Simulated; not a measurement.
# Electron–phonon renormalisation of the gap of CdF2, part 4 of 5

Wanted: the zero-point renormalisation and temperature dependence of the gap of CdF2. The cell was relaxed beforehand at this level; its volume lies 4.9 % under that of the starting entry.

DFT LDA, scalar-relativistic, plane waves, PAW; PAW set soft_1.

So far, gap on the ground-state mesh (eV): step 2 (tight relaxation) 2.99; step 3 (effective masses) 2.99; step 5 (phonons) 3.02. Also highest frequency (cm⁻¹): step 5 410.

## Step 7: Displaced supercell, sign 1

All modes are displaced at once by their r.m.s. amplitudes at 0 K with random signs.

input.yaml

```yaml
crystal:
  lattice:
    - [0.0, 7.9468328721, 7.9468328721]
    - [7.9468328721, 0.0, 7.9468328721]
    - [7.9468328721, 7.9468328721, 0.0]
  atoms:
    - { symbol: Cd, position: [0.0039139297, -0.0039357434, -0.0027207945] }
    - { symbol: Cd, position: [0.3315188235, 0.0049464959, -0.0007827761] }
    - { symbol: Cd, position: [0.6657149675, 0.0013825563, -0.0042705453] }
    - { symbol: Cd, position: [-0.0034024797, 0.3312791414, 0.0003930629] }
    - { symbol: Cd, position: [0.3257182571, 0.3315928484, 0.0034382971] }
    - { symbol: Cd, position: [0.6645411247, 0.3362826404, -0.0015919029] }
    - { symbol: Cd, position: [-0.0028932361, 0.6732892908, -0.0060279401] }
    - { symbol: Cd, position: [0.3348872964, 0.6681247657, -0.0002573777] }
    - { symbol: Cd, position: [0.6673199817, 0.66290537, 0.0015302549] }
    - { symbol: Cd, position: [0.0012042607, -0.0017408674, 0.3302782103] }
    - { symbol: Cd, position: [0.3307462075, -0.0003086746, 0.3385254366] }
    - { symbol: Cd, position: [0.6599040423, 0.0046109476, 0.3304990769] }
    - { symbol: Cd, position: [0.0002042675, 0.3349368054, 0.3329105083] }
    - { symbol: Cd, position: [0.3392975757, 0.3304106663, 0.3314673304] }
    - { symbol: Cd, position: [0.6659386669, 0.3347370465, 0.3306969646] }
    - { symbol: Cd, position: [0.0057305037, 0.6571172581, 0.328472165] }
    - { symbol: Cd, position: [0.3362020094, 0.661138323, 0.3384335867] }
    - { symbol: Cd, position: [0.6654515146, 0.6730581615, 0.3302185332] }
    - { symbol: Cd, position: [-0.0060855931, 0.0014968466, 0.6726927167] }
    - { symbol: Cd, position: [0.3301786085, 0.005565998, 0.6746536812] }
    - { symbol: Cd, position: [0.6683700187, -0.0021050856, 0.6659450794] }
    - { symbol: Cd, position: [0.0005756471, 0.337723312, 0.666811378] }
    - { symbol: Cd, position: [0.3331571122, 0.3315560739, 0.6659456433] }
    - { symbol: Cd, position: [0.6654401673, 0.3305908957, 0.6735964391] }
    - { symbol: Cd, position: [0.000397325, 0.66878819, 0.6645184745] }
    - { symbol: Cd, position: [0.3368594888, 0.6637269765, 0.6696651847] }
    - { symbol: Cd, position: [0.6711896533, 0.6640810192, 0.6605929093] }
    - { symbol: F, position: [0.0907011282, 0.0745276601, 0.0858690175] }
    - { symbol: F, position: [0.4155849849, 0.079972064, 0.0923233889] }
    - { symbol: F, position: [0.7506389579, 0.0796241083, 0.0841886438] }
    - { symbol: F, position: [0.0778943954, 0.4082491523, 0.0932985553] }
    - { symbol: F, position: [0.4244397129, 0.4135775518, 0.0872809319] }
    - { symbol: F, position: [0.7519600359, 0.4181966409, 0.080915732] }
    - { symbol: F, position: [0.082018545, 0.7361375338, 0.0958517862] }
    - { symbol: F, position: [0.4115948513, 0.7462014554, 0.0868998764] }
    - { symbol: F, position: [0.7450101507, 0.770463055, 0.072148176] }
    - { symbol: F, position: [0.0769727143, 0.0870809177, 0.415993676] }
    - { symbol: F, position: [0.4085606578, 0.0925546054, 0.4190941567] }
    - { symbol: F, position: [0.7546336054, 0.0821702034, 0.4131226208] }
    - { symbol: F, position: [0.0792968056, 0.4141296591, 0.4269050976] }
    - { symbol: F, position: [0.4215604729, 0.415983711, 0.4147094146] }
    - { symbol: F, position: [0.7453708806, 0.4151157482, 0.4173831718] }
    - { symbol: F, position: [0.0917329095, 0.756681957, 0.4021759428] }
    - { symbol: F, position: [0.4189334047, 0.7513833619, 0.4150516415] }
    - { symbol: F, position: [0.7472086442, 0.7549254474, 0.4248814485] }
    - { symbol: F, position: [0.0918450898, 0.0963825704, 0.7382510801] }
    - { symbol: F, position: [0.4218106791, 0.0867550966, 0.7504287437] }
    - { symbol: F, position: [0.7536993714, 0.0684584032, 0.7658223651] }
    - { symbol: F, position: [0.0926561053, 0.4197265624, 0.7373629244] }
    - { symbol: F, position: [0.4197701924, 0.4115906554, 0.7551849648] }
    - { symbol: F, position: [0.7558659862, 0.4018274899, 0.7563880216] }
    - { symbol: F, position: [0.0884085661, 0.7506442496, 0.7506585264] }
    - { symbol: F, position: [0.4235276228, 0.752640694, 0.7518951883] }
    - { symbol: F, position: [0.7643989706, 0.7419620007, 0.7335413832] }
    - { symbol: F, position: [0.250369174, 0.2491664744, 0.2535512141] }
    - { symbol: F, position: [0.5832412069, 0.2637923796, 0.2424413572] }
    - { symbol: F, position: [0.9126424895, 0.2555013327, 0.2544742122] }
    - { symbol: F, position: [0.2537218165, 0.5832364091, 0.2483350072] }
    - { symbol: F, position: [0.5912019263, 0.5818191074, 0.2459216143] }
    - { symbol: F, position: [0.9150437716, 0.5885917836, 0.2436304375] }
    - { symbol: F, position: [0.2577291619, 0.9225843413, 0.2417249881] }
    - { symbol: F, position: [0.5732546532, 0.9292476482, 0.2497081255] }
    - { symbol: F, position: [0.9190325341, 0.9090017521, 0.243451951] }
    - { symbol: F, position: [0.2525558421, 0.2460390221, 0.5836726877] }
    - { symbol: F, position: [0.5897186386, 0.2472195576, 0.5825314894] }
    - { symbol: F, position: [0.9122456219, 0.251624981, 0.5891754044] }
    - { symbol: F, position: [0.2555208504, 0.5793868851, 0.584945553] }
    - { symbol: F, position: [0.5815543863, 0.5785290248, 0.5867302561] }
    - { symbol: F, position: [0.9125901854, 0.5881587544, 0.5779673287] }
    - { symbol: F, position: [0.2456044593, 0.9199283192, 0.5869650829] }
    - { symbol: F, position: [0.5773813455, 0.9281841062, 0.5844852769] }
    - { symbol: F, position: [0.9166684522, 0.9080115899, 0.5844265662] }
    - { symbol: F, position: [0.2296755929, 0.2542649825, 0.9340898113] }
    - { symbol: F, position: [0.5751010242, 0.2537460007, 0.9197867472] }
    - { symbol: F, position: [0.9099212859, 0.2452613633, 0.921138294] }
    - { symbol: F, position: [0.2569997082, 0.5800010328, 0.9234939605] }
    - { symbol: F, position: [0.583821369, 0.5763582608, 0.9192181258] }
    - { symbol: F, position: [0.9141468203, 0.5765566738, 0.9167248826] }
    - { symbol: F, position: [0.2447753667, 0.9148669687, 0.9224543245] }
    - { symbol: F, position: [0.5898476886, 0.9226159384, 0.907832365] }
    - { symbol: F, position: [0.936401181, 0.9119390301, 0.909332573] }
kpoints:
  mp_grid: { grid: [2, 2, 2] }
hamiltonian:
  xc: lda
  pseudopotentials: { kind: paw, paw: { folder: soft_1 }, xc_functional: pbe }
scf:
  occupations: { method: gaussian, width: 0.01 }
  n_extra_bands: 20
output:
  forces: true
  stress: true
  eigenvalues: true
  eigenstates:
    kpoints:
      - [0.249996514, 0.5, 0.749996514]
      - [0.5, 0.249996514, 0.749996514]
      - [0.249996514, 0.749996514, 0.5]
      - [0.0, 0.0, 0.0]
```

Run with:

```bash
$ dft run input.yaml --threads 4 --pin off --max-ram 10240MiB --backend cpu --events-out ev --progress --plain --runs-dir out
```

Numbers of over 12 decimals in the logs are rounded to 6 here.

Output:

```text
[...]
Crystal: 81 atoms, lattice volume = 1003.719 Å³
Basis set: ecut = 420 eV, 19603 PW (Γ)
Bands: 479, of which v1, the nominal top of the filled ones, is band 459 counted from 1 (458 counted from 0)
Symmetry: 1 space group operations
[...]
k-points: 8
[...]
SCF iter   1: F=—  HF=-262220.670730 eV  |F-HF|=—  |Δ(HF+E_count)|=         —  Δρ=2.29e-1  dr2=4.51e2  ethr=3.10e-3  ⟨swp⟩=5.1  Hψ=12939  notcnv=0  defer=3
[...]
SCF iter  12: F=-262071.402945 eV  HF=-262071.402945 eV  |F-HF|=1.61e-8  |Δ(HF+E_count)|=   8.90e-8  Δρ=2.43e-6  dr2=4.32e-8  ethr=1.09e-11  ⟨swp⟩=8.0  Hψ=16922  notcnv=0
SCF 1 converged in 12 iterations: F = -262071.402945 eV  dr2 = 4.32e-8
[...]
SCF converged after 12 iterations
Free energy (F): -262071.402945 eV
[...]
Internal energy: -262071.402945 eV  (E = F + TS)
E sigma→0 (E₀):  -262071.402945 eV
Fermi energy:    8.325089 eV
[...]
--- Forces (eV/Å), atoms counted from 1 ---
  atom   1  Cd     0.49881335     0.06113466    -0.09238285
  atom   2  Cd    -0.20448335     0.50203494     0.01430612
  atom   3  Cd     1.37273513     0.20035318     0.17268018
  atom   4  Cd     0.21422467    -0.07451338    -0.49235246
  atom   5  Cd     0.27756334     0.53336202     0.26911633
  atom   6  Cd    -0.29877986     0.29866249    -0.27265408
  atom   7  Cd    -0.31246624     0.65384272    -0.39155890
  atom   8  Cd    -0.10085214     0.22832263    -0.28970466
  atom   9  Cd     0.02351763    -0.54145270     0.14480040
  atom  10  Cd     0.11388441    -0.05962524     0.08691039
  atom  11  Cd     0.31219189    -0.26425782    -0.18081437
  atom  12  Cd     0.17851344     0.43504616     0.35698265
  atom  13  Cd     0.30200127     0.18746307    -0.40388605
  atom  14  Cd     0.45140104    -0.41195138     0.01782600
  atom  15  Cd    -0.06133636     0.53096175     0.10118342
  atom  16  Cd     0.94086397     0.31141649     0.11688550
  atom  17  Cd    -0.01554218    -0.46789996     0.35322266
  atom  18  Cd    -0.04763255     0.23602012    -0.05394172
  atom  19  Cd    -0.61452428    -0.24876296     0.85779914
  atom  20  Cd    -0.79167556    -0.01107437    -0.06810164
  atom  21  Cd    -0.29603749    -0.02104743     0.31463347
  atom  22  Cd     0.02327842    -0.01429681    -0.23473886
  atom  23  Cd    -0.05032438     0.31189069     0.36064657
  atom  24  Cd    -0.44588107    -0.13811134     0.05033666
  atom  25  Cd    -0.55955397     0.20514378     0.22306242
  atom  26  Cd     0.25512786    -0.03983132     0.13641142
  atom  27  Cd     0.54698916     0.17047266    -0.43590628
  atom  28  F      0.27967438    -0.54625122    -0.21115966
  atom  29  F     -0.27683887    -0.54802044     0.34312691
  atom  30  F     -0.08776542    -0.19423296    -0.03224110
  atom  31  F      0.23765914    -0.40735028     0.73017991
  atom  32  F      0.06775158    -0.59613536    -0.39934418
  atom  33  F     -0.06676935     0.03973812     0.01365094
  atom  34  F     -0.52621271    -0.58217122     0.67867955
  atom  35  F      0.03542657     0.26053731     0.66797113
  atom  36  F     -0.58381173     0.79180698    -0.64469118
  atom  37  F      0.00105689     0.30502299    -0.18550557
  atom  38  F     -0.42716503     0.41842620    -0.06953157
  atom  39  F     -0.12269799    -0.17204770    -0.13843055
  atom  40  F     -0.49423912    -0.25641045     0.24435969
[...]
atom  70  F     -0.16267671     0.17501268    -0.07166690
  atom  71  F     -0.25102245    -0.08593615    -0.09200859
  atom  72  F      0.35518932     0.01802809     0.46643476
  atom  73  F     -0.93894792     0.08844953     0.60372859
  atom  74  F     -0.19269079     0.14747124    -0.13057636
  atom  75  F     -0.02599816     0.45228291     0.48090855
  atom  76  F     -0.21415869    -0.49203739    -0.23545074
  atom  77  F      0.17422060    -0.18441477     0.71481230
  atom  78  F      0.31719886     0.06513568     0.52169346
  atom  79  F     -0.10924582    -0.00493612     0.26193382
  atom  80  F     -0.27174318    -0.17318851    -1.02572539
  atom  81  F      0.42784655    -0.01593947    -0.12685027
  max |Σ_I F_I| component: 4.34e-5 eV/Å
--- Stress (GPa, compression-positive) ---
        0.881155      -0.071488      -0.295776
       -0.071488       0.883962      -0.016014
       -0.295776      -0.016014       1.015339
  P = ⅓ Tr σ = 0.9268 GPa (9.268 kbar)
--- Band table (eV; the first three rows and the last of 8) ---
  k-point 0: bands = [... 455 lower, 6.7540, 6.7702, 6.7798, 6.8309, 9.7582, 12.4856, 12.5985, 12.6193, ... 16 higher]
  k-point 1: bands = [... 455 lower, 6.7818, 6.8101, 6.8123, 6.8335, 10.7297, 10.8165, 12.3539, 12.3852, ... 16 higher]
  k-point 2: bands = [... 455 lower, 6.7863, 6.7912, 6.7979, 6.8487, 10.7020, 10.8396, 12.3677, 12.3997, ... 16 higher]
  k-point 7: bands = [... 455 lower, 6.7882, 6.7988, 6.8221, 6.8402, 10.7052, 10.8353, 12.3619, 12.4121, ... 16 higher]
```

Elapsed: 8.4 min, on 4 threads of Arm Neoverse V1, shared host; peak memory 9 GiB.

Numbers from this step:

- free energy: -262071.4029 eV
- pressure: 0.9268 GPa
- energy per atom: -3235.4494 eV

From the run's Fermi level; bands 1 to 459 are filled. Levels at the listed points:

| k1 | k2 | k3 | band 457 (eV) | band 458 (eV) | band 459 (eV) | band 460 (eV) | band 461 (eV) | band 462 (eV) |
| --- | --- | --- | --- | --- | --- | --- | --- | --- |
| 0.25 | 0.5 | 0.75 | -1.483 | -1.457 | -1.436 | 2.841 | 2.894 | 2.992 |
| 0.5 | 0.25 | 0.75 | -1.478 | -1.464 | -1.452 | 2.815 | 2.912 | 3.017 |
| 0.25 | 0.75 | 0.5 | -1.49 | -1.476 | -1.434 | 2.821 | 2.922 | 2.99 |
| 0 | 0 | 0 | -1.555 | -1.545 | -1.494 | 1.433 | 4.16 | 4.273 |

Force (size) by element, in eV/Å:

| element | atoms | mean | spread (r.m.s.) | least | largest |
| --- | --- | --- | --- | --- | --- |
| Cd | 27 | 0.58 | 0.26 | 0.16 | 1.40 |
| F | 54 | 0.58 | 0.27 | 0.08 | 1.18 |

The atoms with the largest values:

| atom | x, y, z (Å) | force (eV/Å) |
| --- | --- | --- |
| Cd3 | -0.02, 5.26, 5.30 | 1.37, 0.20, 0.17 |
| F36 | 6.70, 6.49, 12.04 | -0.58, 0.79, -0.64 |
| F54 | 11.73, 11.90, 11.97 | 1.01, -0.06, -0.58 |
| F48 | 6.63, 12.08, 6.53 | -0.34, -0.76, 0.76 |
| F73 | 9.44, 9.25, 3.85 | -0.94, 0.09, 0.60 |
| Cd19 | 5.36, 5.30, -0.04 | -0.61, -0.25, 0.86 |
| F80 | 14.55, 11.90, 12.02 | -0.27, -0.17, -1.03 |
| F34 | 6.61, 1.41, 6.50 | -0.53, -0.58, 0.68 |

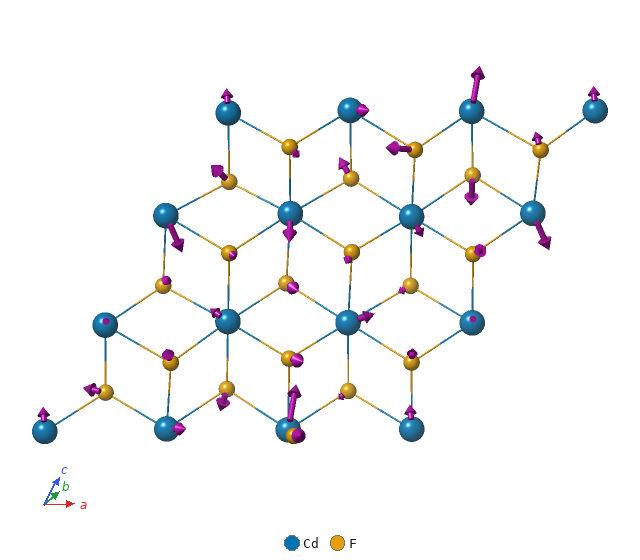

Force as arrows, the longest 1.40 eV/Å. Drawn is a slice 4 Å thick, seen along the normal of the ac plane.

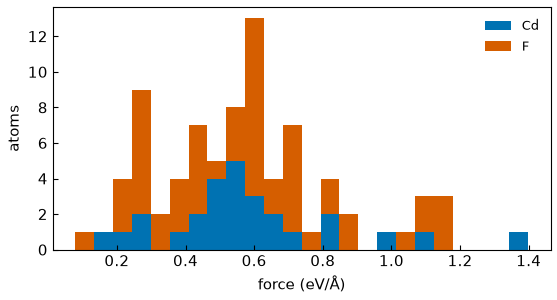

Force as a stacked histogram.

## Step 8: Thermal line, sign -1

The mirror configuration, which cancels the odd orders.

input.yaml

```yaml
crystal:
  lattice:
    - [0.0, 7.9468328721, 7.9468328721]
    - [7.9468328721, 0.0, 7.9468328721]
    - [7.9468328721, 7.9468328721, 0.0]
  atoms:
    - { symbol: Cd, position: [-0.0039139297, 0.0039357434, 0.0027207945] }
    - { symbol: Cd, position: [0.3351478431, -0.0049464959, 0.0007827761] }
    - { symbol: Cd, position: [0.6676183658, -0.0013825563, 0.0042705453] }
    - { symbol: Cd, position: [0.0034024797, 0.3353875253, -0.0003930629] }
    - { symbol: Cd, position: [0.3409484096, 0.3350738182, -0.0034382971] }
    - { symbol: Cd, position: [0.6687922086, 0.3303840262, 0.0015919029] }
    - { symbol: Cd, position: [0.0028932361, 0.6600440425, 0.0060279401] }
    - { symbol: Cd, position: [0.3317793703, 0.6652085677, 0.0002573777] }
    - { symbol: Cd, position: [0.6660133516, 0.6704279633, -0.0015302549] }
    - { symbol: Cd, position: [-0.0012042607, 0.0017408674, 0.3363884564] }
    - { symbol: Cd, position: [0.3359204592, 0.0003086746, 0.3281412301] }
    - { symbol: Cd, position: [0.6734292911, -0.0046109476, 0.3361675898] }
    - { symbol: Cd, position: [-0.0002042675, 0.3317298612, 0.3337561583] }
    - { symbol: Cd, position: [0.327369091, 0.3362560004, 0.3351993362] }
    - { symbol: Cd, position: [0.6673946664, 0.3319296201, 0.335969702] }
    - { symbol: Cd, position: [-0.0057305037, 0.6762160752, 0.3381945017] }
    - { symbol: Cd, position: [0.3304646572, 0.6721950103, 0.32823308] }
    - { symbol: Cd, position: [0.6678818187, 0.6602751719, 0.3364481335] }
    - { symbol: Cd, position: [0.0060855931, -0.0014968466, 0.6606406166] }
    - { symbol: Cd, position: [0.3364880582, -0.005565998, 0.6586796521] }
    - { symbol: Cd, position: [0.6649633147, 0.0021050856, 0.6673882539] }
    - { symbol: Cd, position: [-0.0005756471, 0.3289433546, 0.6665219553] }
    - { symbol: Cd, position: [0.3335095544, 0.3351105927, 0.6673876901] }
    - { symbol: Cd, position: [0.6678931661, 0.336075771, 0.6597368942] }
    - { symbol: Cd, position: [-0.000397325, 0.6645451434, 0.6688148588] }
    - { symbol: Cd, position: [0.3298071779, 0.6696063568, 0.6636681487] }
    - { symbol: Cd, position: [0.6621436801, 0.6692523142, 0.6727404241] }
    - { symbol: F, position: [0.0759655385, 0.0921390065, 0.0807976492] }
    - { symbol: F, position: [0.4177483484, 0.0866946026, 0.0743432778] }
    - { symbol: F, position: [0.7493610421, 0.0870425584, 0.0824780229] }
    - { symbol: F, position: [0.0887722712, 0.425084181, 0.0733681114] }
    - { symbol: F, position: [0.4088936204, 0.4197557815, 0.0793857347] }
    - { symbol: F, position: [0.7480399641, 0.4151366924, 0.0857509346] }
    - { symbol: F, position: [0.0846481217, 0.7638624662, 0.0708148805] }
    - { symbol: F, position: [0.4217384821, 0.7537985446, 0.0797667903] }
    - { symbol: F, position: [0.7549898493, 0.729536945, 0.0945184906] }
    - { symbol: F, position: [0.0896939524, 0.079585749, 0.4173396573] }
    - { symbol: F, position: [0.4247726755, 0.0741120612, 0.4142391767] }
    - { symbol: F, position: [0.7453663946, 0.0844964633, 0.4202107125] }
    - { symbol: F, position: [0.0873698611, 0.4192036742, 0.4064282358] }
    - { symbol: F, position: [0.4117728605, 0.4173496223, 0.4186239188] }
    - { symbol: F, position: [0.7546291194, 0.4182175852, 0.4159501615] }
    - { symbol: F, position: [0.0749337571, 0.743318043, 0.4311573905] }
    - { symbol: F, position: [0.4143999286, 0.7486166381, 0.4182816918] }
    - { symbol: F, position: [0.7527913558, 0.7450745526, 0.4084518848] }
    - { symbol: F, position: [0.0748215769, 0.0702840963, 0.7617489199] }
    - { symbol: F, position: [0.4115226542, 0.07991157, 0.7495712563] }
    - { symbol: F, position: [0.7463006286, 0.0982082635, 0.7341776349] }
    - { symbol: F, position: [0.0740105614, 0.413606771, 0.7626370756] }
    - { symbol: F, position: [0.413563141, 0.421742678, 0.7448150352] }
    - { symbol: F, position: [0.7441340138, 0.4315058434, 0.7436119784] }
    - { symbol: F, position: [0.0782581005, 0.7493557504, 0.7493414736] }
    - { symbol: F, position: [0.4098057105, 0.747359306, 0.7481048117] }
    - { symbol: F, position: [0.7356010294, 0.7580379993, 0.7664586168] }
    - { symbol: F, position: [0.249630826, 0.2508335256, 0.2464487859] }
    - { symbol: F, position: [0.5834254597, 0.2362076204, 0.2575586428] }
    - { symbol: F, position: [0.9206908438, 0.2444986673, 0.2455257878] }
    - { symbol: F, position: [0.2462781835, 0.5834302576, 0.2516649928] }
    - { symbol: F, position: [0.5754647404, 0.5848475593, 0.2540783857] }
    - { symbol: F, position: [0.9182895617, 0.5780748831, 0.2563695625] }
    - { symbol: F, position: [0.2422708381, 0.9107489921, 0.2582750119] }
    - { symbol: F, position: [0.5934120135, 0.9040856852, 0.2502918745] }
    - { symbol: F, position: [0.9143007992, 0.9243315813, 0.256548049] }
    - { symbol: F, position: [0.2474441579, 0.2539609779, 0.5829939789] }
    - { symbol: F, position: [0.5769480281, 0.2527804424, 0.5841351772] }
    - { symbol: F, position: [0.9210877114, 0.248375019, 0.5774912623] }
    - { symbol: F, position: [0.2444791496, 0.5872797816, 0.5817211137] }
    - { symbol: F, position: [0.5851122804, 0.5881376418, 0.5799364106] }
    - { symbol: F, position: [0.920743148, 0.5785079123, 0.5886993379] }
    - { symbol: F, position: [0.2543955407, 0.9134050142, 0.5797015838] }
    - { symbol: F, position: [0.5892853211, 0.9051492271, 0.5821813898] }
    - { symbol: F, position: [0.9166648811, 0.9253217434, 0.5822401005] }
    - { symbol: F, position: [0.2703244071, 0.2457350175, 0.899243522] }
    - { symbol: F, position: [0.5915656425, 0.2462539993, 0.9135465862] }
    - { symbol: F, position: [0.9234120474, 0.2547386367, 0.9121950394] }
    - { symbol: F, position: [0.2430002918, 0.5866656339, 0.9098393728] }
    - { symbol: F, position: [0.5828452976, 0.5903084058, 0.9141152076] }
    - { symbol: F, position: [0.9191865131, 0.5901099929, 0.9166084507] }
    - { symbol: F, position: [0.2552246333, 0.9184663646, 0.9108790088] }
    - { symbol: F, position: [0.5768189781, 0.9107173949, 0.9255009684] }
    - { symbol: F, position: [0.8969321523, 0.9213943032, 0.9240007604] }
kpoints:
  mp_grid: { grid: [2, 2, 2] }
hamiltonian:
  xc: lda
  pseudopotentials: { kind: paw, paw: { folder: soft_1 }, xc_functional: pbe }
scf:
  occupations: { method: gaussian, width: 0.01 }
  n_extra_bands: 20
output:
  forces: true
  stress: true
  eigenvalues: true
  eigenstates:
    kpoints:
      - [0.249996514, 0.5, 0.749996514]
      - [0.5, 0.249996514, 0.749996514]
      - [0.249996514, 0.749996514, 0.5]
      - [0.0, 0.0, 0.0]
```

Output:

```text
[...]
Crystal: 81 atoms, lattice volume = 1003.719 Å³
Basis set: ecut = 420 eV, 19603 PW (Γ)
Bands: 479, of which v1, the nominal top of the filled ones, is band 459 counted from 1 (458 counted from 0)
Symmetry: 1 space group operations
[...]
k-points: 8
[...]
k-point 0: bands = [... 455 lower, 6.7641, 6.8036, 6.8131, 6.8987, 9.7595, 12.5600, 12.6002, 12.6301, ... 16 higher]
  k-point 1: bands = [... 455 lower, 6.7837, 6.8039, 6.8607, 6.8860, 10.7251, 10.8223, 12.3859, 12.4029, ... 16 higher]
  k-point 2: bands = [... 455 lower, 6.7814, 6.8135, 6.8581, 6.9060, 10.7206, 10.8396, 12.3860, 12.4285, ... 16 higher]
  k-point 7: bands = [... 455 lower, 6.7878, 6.8086, 6.8454, 6.9153, 10.7195, 10.8399, 12.3707, 12.4186, ... 16 higher]
[key lines of the parts left out:]
SCF converged after 12 iterations
Free energy (F): -262071.433456 eV
Fermi energy:    8.355198 eV
P = ⅓ Tr σ = 0.9262 GPa (9.262 kbar)
```

Elapsed: 8.4 min, on 4 threads; peak memory 9 GiB.

Numbers from this step:

| Quantity | Value |
| --- | --- |
| free energy | -262071.4335 eV |
| pressure | 0.9262 GPa |
| energy per atom | -3235.4498 eV |

The run ends at a pressure of 0.93 GPa, with forces up to 1.4 eV/Å.

[end of part 4 of 5]

[Launcher and loader lines and one remark on files are left out of these logs.]

[Logs are printed without paths, hosts, clocks, repeated set-up lines and the standing remarks that a program may print on its own settings, such as how far it seeks lower states.]

[Hosts, paths, dates, database ids (printed as entryN), source tags and the programs' standing remarks are cut or masked in the printed files.]
